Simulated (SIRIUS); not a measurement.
Input file:

```
{
  "control": {
    "processing_unit": "cpu",
    "std_evp_solver_name": "lapack",
    "gen_evp_solver_name": "lapack",
    "verbosity": 2,
    "print_forces": true,
    "ortho_rf": true,
    "use_second_variation": true,
    "rmt_max": 3.0,
    "num_bands_to_print": 24,
    "save_wf": true
  },
  "parameters": {
    "electronic_structure_method": "full_potential_lapwlo",
    "xc_functionals": ["XC_GGA_X_RGE2", "XC_GGA_C_RGE2"],
    "core_relativity": "dirac",
    "valence_relativity": "iora",
    "num_fv_states": 24,
    "smearing": "fermi_dirac",
    "smearing_width": 0.0018374661,
    "pw_cutoff": 20,
    "gk_cutoff": 3.84,
    "lmax_apw": 10,
    "lmax_rho": 8,
    "lmax_pot": 8,
    "num_mag_dims": 1,
    "auto_rmt": 0,
    "ngridk": [8, 8, 8],
    "shiftk": [0, 0, 0],
    "num_dft_iter": 80,
    "energy_tol": 1e-07,
    "density_tol": 1e-05,
    "use_symmetry": true
  },
  "settings": {"tol_ne": 1e-10},
  "iterative_solver": {"type": "exact"},
  "mixer": {"type": "anderson", "beta": 0.4, "max_history": 8},
  "unit_cell": {
    "lattice_vectors": [[0.0, 5.1499761211, 5.1499761211], [5.1499761211, 0.0, 5.1499761211], [5.1499761211, 5.1499761211, 0.0]],
    "atom_types": ["Ga", "P"],
    "atom_files": {"Ga": "Ga.json", "P": "P.json"},
    "atoms": {
      "Ga": [[-0.001386, -0.015723, 0.017407, 0.0, 0.0, 0.0]],
      "P": [[0.747624, 0.747128, 0.752814, 0.0, 0.0, 0.0]]
    }
  }
}
```

Run with:

```sh
OMP_NUM_THREADS=1 sirius.scf --input=sirius_start.json --output=start.json
OMP_NUM_THREADS=1 sirius.scf --input=sirius.json --output=output.json --task=1
```

Below, planes, directions and counts refer to the standardised cell (a = 6.68 Å, b = 3.85 Å, c = 3.85 Å, α = 90.00°, β = 125.26°, γ = 90.00°).

Space group P1; not relaxed (largest force 0.5 eV/Å); spin-polarised.

Method: Kohn-Sham DFT of a periodic cell, RGE2, all-electron FP-LAPW (SIRIUS 7.12.0).

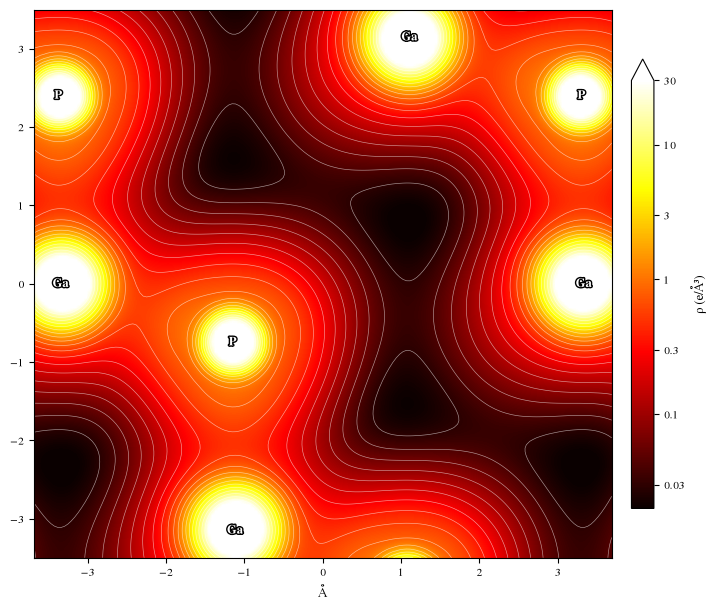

GaP. Electron density on the (010) plane of the standardised cell.

> Interpret the plot.

- The plane passes through Ga and P nuclei.
- Ga–P (2.31 Å): ρ at the midpoint is about 0.59 e/Å³.
- Ga–P (2.40 Å): ρ at the midpoint is about 0.51 e/Å³.
- Between the atoms the lowest density in this plane is 0.02 e/Å³.

> Metal or insulator at this level of theory?

It is gapped, with a Kohn–Sham gap of 1.4 eV on the k-point mesh, an upper bound to the gap of this method.

Timing: the RGE2 single point behind this (2 atoms in its input) took 2.1 min of wall time on one thread of Intel Xeon Platinum 8581C (Emerald Rapids). The host was shared with other jobs, which can slow a run.
